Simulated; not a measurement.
# AlBH₂ (triplet): correlated methods under varied settings at distance B1–H3 = 3.202 Å

Aim: run AlBH₂ (triplet) at one geometry under a spread of methods and options, and see what each costs and gives.

The runs use an electronic-structure code, Gaussian basis; the settings change from run to run.

16 further runs of the same task are left out: 1 for a mislabelled method, 12 that didn't finish, 3 set aside as unsound or not needed.

## 1. The system

The geometry derives from a PBE0/def2-TZVP stationary point (not a proven minimum). One bond is set to the value named and the two fragments are kept rigid.

4 atoms, charge 0, spin multiplicity 3.

Atoms are counted from 1 here; the program's logs count them from 0.

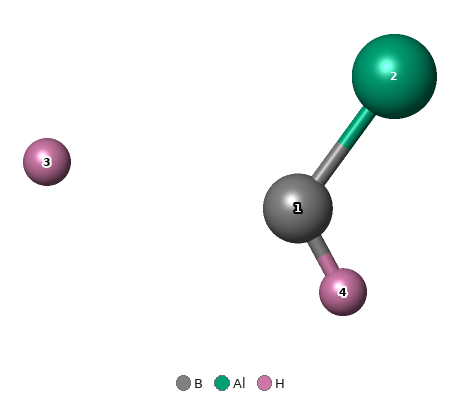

The geometry (boron grey, aluminium teal, hydrogen pink); atoms are numbered from 1 in the order of the file.

## 2. CCSD(T) on UHF/6-31G

in.yaml reads:

```yaml
crystal:
  periodic: [false, false, false]
  atoms:
    - {symbol: B, position_ang: [0.000000, -0.045811, 1.346906]}
    - {symbol: Al, position_ang: [0.000000, -0.045811, -0.711371]}
    - {symbol: H, position_ang: [0.000000, 2.841091, 2.732041]}
    - {symbol: H, position_ang: [0.000000, -1.123423, 1.863944]}
basis:
  gaussian: {orbitals: 6-31G}
magnetization: {spin_polarized: true, initial_magnetization: 2}
correlation: {method: ccsd_t, electrons: outside_noble_gas}
accuracy: high
scf: {lower_state_search: full}
```

Launch:

```bash
$ dft run in.yaml --threads 1 --pin off --events-out ev --progress --plain --max-ram 2393MiB
```

The program printed, cut to the lines that bear on the results:

```text
Functional definition: HF
  name "HF"
  cite "Fock, Z. Phys. 61, 126 (1930) doi:10.1007/BF01340294"
  parent pbe
[...]
591 factors; integrals over basis functions are off by at most 3.9e-9 eV
[...]
mean field -7279.48846452 eV, -267.5162668568 hartree, gradient 3.4e-8 eV, S^2 2.557443; 37 other end points of the search recorded, 0 dependent functions left out
determinant -7279.48846452 eV, -267.5162668568 hartree, with singles and doubles -7281.75199568 eV, -267.5994500923 hartree
determinant -7279.41539476 eV, -267.5135815925 hartree, with singles and doubles -7281.75298080 eV, -267.5994862951 hartree
determinant -7279.40666208 eV, -267.5132606725 hartree, with singles and doubles -7281.70895778 eV, -267.5978684790 hartree
determinant -7279.37238901 eV, -267.5120011602 hartree, with singles and doubles -7281.84916319 eV, -267.6030209325 hartree
determinant -7279.26508321 eV, -267.5080577450 hartree, with singles and doubles -7281.77421707 eV, -267.6002667136 hartree
determinant -7279.14228194 eV, -267.5035448815 hartree, with singles and doubles -7281.85540608 eV, -267.6032503544 hartree
determinant -7279.06603488 eV, -267.5007428536 hartree, with singles and doubles -7281.92428483 eV, -267.6057816019 hartree
determinant -7278.53520899 eV, -267.4812353619 hartree, with singles and doubles -7280.99323468 eV, -267.5715661399 hartree
[...]
determinant -7276.37034197 eV, -267.4016779666 hartree, with singles and doubles -7278.94578083 eV, -267.4963235988 hartree
determinant -7279.48846452 eV, -267.5162668568 hartree, with singles and doubles -7281.84414763 eV, -267.6028366143 hartree
determinant -7279.41539476 eV, -267.5135815925 hartree, with singles and doubles -7281.76547936 eV, -267.5999456085 hartree
determinant -7279.40666208 eV, -267.5132606725 hartree, with singles and doubles -7281.71739609 eV, -267.5981785809 hartree
determinant -7279.37238901 eV, -267.5120011602 hartree, with singles and doubles -7281.89078529 eV, -267.6045505164 hartree
determinant -7279.26508321 eV, -267.5080577450 hartree, with singles and doubles -7281.83843098 eV, -267.6026265312 hartree
determinant -7279.14228194 eV, -267.5035448815 hartree, with singles and doubles -7281.90971125 eV, -267.6052460326 hartree
determinant -7279.06603488 eV, -267.5007428536 hartree, with singles and doubles -7281.92297987 eV, -267.6057336457 hartree
determinant -7276.59824914 eV, -267.4100534003 hartree, with singles and doubles -7281.52569080 eV, -267.5911335414 hartree
6 core orbitals not correlated: weight in the atoms' cores, before any rotation towards them, 1.000 or more for the frozen orbitals, at most 0.000 for the correlated occupied ones
reference -7279.06603488 eV, -267.5007428536 hartree; 5, 3 occupied and 15, 17 virtual orbitals, 591 factors
second order -1.89753462 eV of doubles, -0.00000000 eV of singles
cycle   1  -2.85694345 eV  change    1.5e-6 eV  update   7.7e-6
[...]
cycle  29  -2.85694936 eV  change  -3.2e-10 eV  update  5.6e-10
perturbative correction -0.11688449 eV, -0.0042954257 hartree
Total energy: -7282.03986873 eV, -267.6100292319 hartree
```

Run time: 7.5 s. Hardware: 1 thread of Arm Neoverse V1, shared host.

From the report: ⟨S²⟩ of the determinant 2.074 (pure triplet: 2.00); correlation -2.9738 eV; T1 0.074; largest double amplitude 0.13.

## 3. CASSCF(4,3)/6-31G

in.yaml reads:

```yaml
crystal:
  periodic: [false, false, false]
  atoms:
    - {symbol: B, position_ang: [0.000000, -0.045811, 1.346906]}
    - {symbol: Al, position_ang: [0.000000, -0.045811, -0.711371]}
    - {symbol: H, position_ang: [0.000000, 2.841091, 2.732041]}
    - {symbol: H, position_ang: [0.000000, -1.123423, 1.863944]}
basis:
  gaussian: {orbitals: 6-31G, point_charges: [{charge: 0.50, position_ang: [4.409, -0.824, 0.954]}]}
magnetization: {spin_polarized: false, initial_magnetization: 2}
correlation: {active_space: {window: {electrons: 4, orbitals: 3}}}
output: {forces: true}
```

Same command.

The program printed, cut to the lines that bear on the results:

```text
Functional definition: HF
  name "HF"
  cite "Fock, Z. Phys. 61, 126 (1930) doi:10.1007/BF01340294"
  parent pbe
[...]
328 factors; integrals over basis functions are off by at most 2.5e-4 eV
[...]
mean field -7279.17249110 eV, -267.5046550477 hartree, gradient 1.5e-6 eV, S^2 2.000000; 9 other end points of the search recorded, 0 dependent functions left out
reference -7279.17249110 eV, -267.5046550477 hartree; 11, 9 occupied and 15, 17 virtual orbitals, 328 factors
state -7279.17249110 eV, -267.5046550477 hartree
[...]
Total energy: -7279.17249110 eV, -267.5046550477 hartree
Atom 0 at     0.000000    -0.045811     1.346906 Å, force     0.115914    -0.518587     1.118668 eV/Å
Atom 1 at     0.000000    -0.045811    -0.711371 Å, force    -0.037989     0.348986    -1.826992 eV/Å
Atom 2 at     0.000000     2.841091     2.732041 Å, force    -0.018658     0.127449     0.060481 eV/Å
Atom 3 at     0.000000    -1.123423     1.863944 Å, force    -0.077283     0.038661     0.646638 eV/Å
Dipole moment:    -0.354583     0.058647     0.133624 e Å
```

Run time: 1.7 s. Hardware: 1 thread of Arm Neoverse V1, shared host.

From the report: 9 determinants; active occupations 2.00, 1.00, 1.00. With so small a space the active step adds no correlation: the energy is the mean field's.

## 4. CCSD on UHF/6-31G

in.yaml reads:

```yaml
crystal:
  periodic: [false, false, false]
  atoms:
    - {symbol: B, position_ang: [0.000000, -0.045811, 1.346906]}
    - {symbol: Al, position_ang: [0.000000, -0.045811, -0.711371]}
    - {symbol: H, position_ang: [0.000000, 2.841091, 2.732041]}
    - {symbol: H, position_ang: [0.000000, -1.123423, 1.863944]}
basis:
  gaussian: {orbitals: 6-31G}
magnetization: {spin_polarized: true, initial_magnetization: 2}
hamiltonian: {pseudopotentials: {relativity: scalar}}
correlation: {method: ccsd, electrons: outside_noble_gas, diis_vectors: 4}
```

The command is unchanged.

The program printed, cut to the lines that bear on the results:

```text
Functional definition: HF
  name "HF"
  cite "Fock, Z. Phys. 61, 126 (1930) doi:10.1007/BF01340294"
  parent pbe
[...]
328 factors; integrals over basis functions are off by at most 2.5e-4 eV
[...]
mean field -7290.45745505 eV, -267.9193698235 hartree, gradient 2.3e-6 eV, S^2 2.554346; 31 other end points of the search recorded, 0 dependent functions left out
determinant -7290.45745505 eV, -267.9193698235 hartree, with singles and doubles -7292.72299002 eV, -268.0026266980 hartree
determinant -7290.38554937 eV, -267.9167273386 hartree, with singles and doubles -7292.72429590 eV, -268.0026746883 hartree
determinant -7290.37256001 eV, -267.9162499883 hartree, with singles and doubles -7292.67543751 eV, -268.0008791754 hartree
determinant -7290.34213992 eV, -267.9151320706 hartree, with singles and doubles -7292.81981053 eV, -268.0061847863 hartree
[...]
determinant -7290.11243284 eV, -267.9066904913 hartree, with singles and doubles -7292.88032026 eV, -268.0084084778 hartree
determinant -7290.03675425 eV, -267.9039093544 hartree, with singles and doubles -7292.89388076 eV, -268.0089068171 hartree
determinant -7287.56450154 eV, -267.8130557429 hartree, with singles and doubles -7292.49552249 eV, -267.9942674204 hartree
6 core orbitals not correlated: weight in the atoms' cores, before any rotation towards them, 1.000 or more for the frozen orbitals, at most 0.000 for the correlated occupied ones
reference -7290.03675425 eV, -267.9039093544 hartree; 5, 3 occupied and 15, 17 virtual orbitals, 328 factors
second order -1.89926367 eV of doubles, -0.00000000 eV of singles
cycle   1  -2.85712506 eV  change    1.5e-6 eV  update   7.9e-6
WARN: the results are in doubt because among natural orbitals full CI differs from the method by -0.097 eV
Total energy: -7292.89387931 eV, -268.0089067637 hartree
Relativity: scalar
In doubt: among natural orbitals full CI differs from the method by -0.097 eV
```

It took 4.7 s on 1 thread of Arm Neoverse V1, shared host.

From the report: ⟨S²⟩ of the determinant 2.073 (pure triplet: 2.00); correlation -2.8571 eV; T1 0.073; largest double amplitude 0.13. Mind the lines of doubt at the end of the log.

## 5. BCCD(T) on UHF/6-31G

Edit in.yaml of step 4 so:

```diff
@@ -10,3 +10,2 @@
 magnetization: {spin_polarized: true, initial_magnetization: 2}
-hamiltonian: {pseudopotentials: {relativity: scalar}}
-correlation: {method: ccsd, electrons: outside_noble_gas, diis_vectors: 4}
+correlation: {method: bccd_t, electrons: outside_noble_gas, diis_vectors: 2}
```

Launched as before.

The program printed, cut to the lines that bear on the results:

```text
Functional definition: HF
  name "HF"
  cite "Fock, Z. Phys. 61, 126 (1930) doi:10.1007/BF01340294"
  parent pbe
[...]
328 factors; integrals over basis functions are off by at most 2.5e-4 eV
[...]
mean field -7279.48836902 eV, -267.5162633472 hartree, gradient 3.2e-6 eV, S^2 2.557426; 31 other end points of the search recorded, 0 dependent functions left out
determinant -7279.48836902 eV, -267.5162633472 hartree, with singles and doubles -7281.75190029 eV, -267.5994465870 hartree
determinant -7279.41530683 eV, -267.5135783613 hartree, with singles and doubles -7281.75289045 eV, -267.5994829747 hartree
determinant -7279.40660522 eV, -267.5132585829 hartree, with singles and doubles -7281.70890140 eV, -267.5978664068 hartree
determinant -7279.37228598 eV, -267.5119973740 hartree, with singles and doubles -7281.84906875 eV, -267.6030174621 hartree
[...]
determinant -7279.14220876 eV, -267.5035421921 hartree, with singles and doubles -7281.90963635 eV, -267.6052432803 hartree
determinant -7279.06595682 eV, -267.5007399852 hartree, with singles and doubles -7281.92290034 eV, -267.6057307230 hartree
determinant -7276.59823081 eV, -267.4100527270 hartree, with singles and doubles -7281.52564324 eV, -267.5911317937 hartree
6 core orbitals not correlated: weight in the atoms' cores, before any rotation towards them, 1.000 or more for the frozen orbitals, at most 0.000 for the correlated occupied ones
reference -7279.06595682 eV, -267.5007399852 hartree; 5, 3 occupied and 15, 17 virtual orbitals, 328 factors
second order -1.89752083 eV of doubles, -0.00000000 eV of singles
cycle   1  -2.85684675 eV  change    9.7e-5 eV  update   3.9e-2
[...]
cycle  46  -2.82817042 eV  change   -2.4e-6 eV  update   9.9e-6
perturbative correction -0.13761412 eV, -0.0050572257 hartree
Total energy: -7282.03174137 eV, -267.6097305568 hartree
```

Wall time 5.5 s (1 thread of Arm Neoverse V1, shared host).

From the report: ⟨S²⟩ of the determinant 2.074 (pure triplet: 2.00); correlation -2.9658 eV; largest double amplitude 0.13.

## 6. CASSCF(10,6)/6-31G

Edit in.yaml of step 5 so:

```diff
@@ -9,3 +9,4 @@
   gaussian: {orbitals: 6-31G}
-magnetization: {spin_polarized: true, initial_magnetization: 2}
-correlation: {method: bccd_t, electrons: outside_noble_gas, diis_vectors: 2}
+magnetization: {spin_polarized: false, initial_magnetization: 2}
+correlation: {active_space: {window: {electrons: 10, orbitals: 6}}}
+output: {forces: true}
```

Launched as before.

The program printed, cut to the lines that bear on the results:

```text
Functional definition: HF
  name "HF"
  cite "Fock, Z. Phys. 61, 126 (1930) doi:10.1007/BF01340294"
  parent pbe
[...]
328 factors; integrals over basis functions are off by at most 2.5e-4 eV
[...]
mean field -7279.23027157 eV, -267.5067784406 hartree, gradient 2.2e-6 eV, S^2 2.000000; 10 other end points of the search recorded, 0 dependent functions left out
reference -7279.23027157 eV, -267.5067784406 hartree; 11, 9 occupied and 15, 17 virtual orbitals, 328 factors
state -7279.23035717 eV, -267.5067815865 hartree
[...]
Total energy: -7279.23035717 eV, -267.5067815865 hartree
Atom 0 at     0.000000    -0.045811     1.346906 Å, force    -0.000000    -0.526134     1.486513 eV/Å
Atom 1 at     0.000000    -0.045811    -0.711371 Å, force     0.000000     0.333754    -2.179301 eV/Å
Atom 2 at     0.000000     2.841091     2.732041 Å, force     0.000000     0.165153     0.076285 eV/Å
Atom 3 at     0.000000    -1.123423     1.863944 Å, force     0.000000     0.027226     0.616502 eV/Å
Dipole moment:     0.000000    -0.021761     0.227599 e Å
```

Run time: 1.8 s. Hardware: 1 thread of Arm Neoverse V1, shared host.

From the report: 36 determinants; active occupations 2.00, 2.00, 2.00, 2.00, 1.00, 1.00.

(Continued in part 2 of 2.)
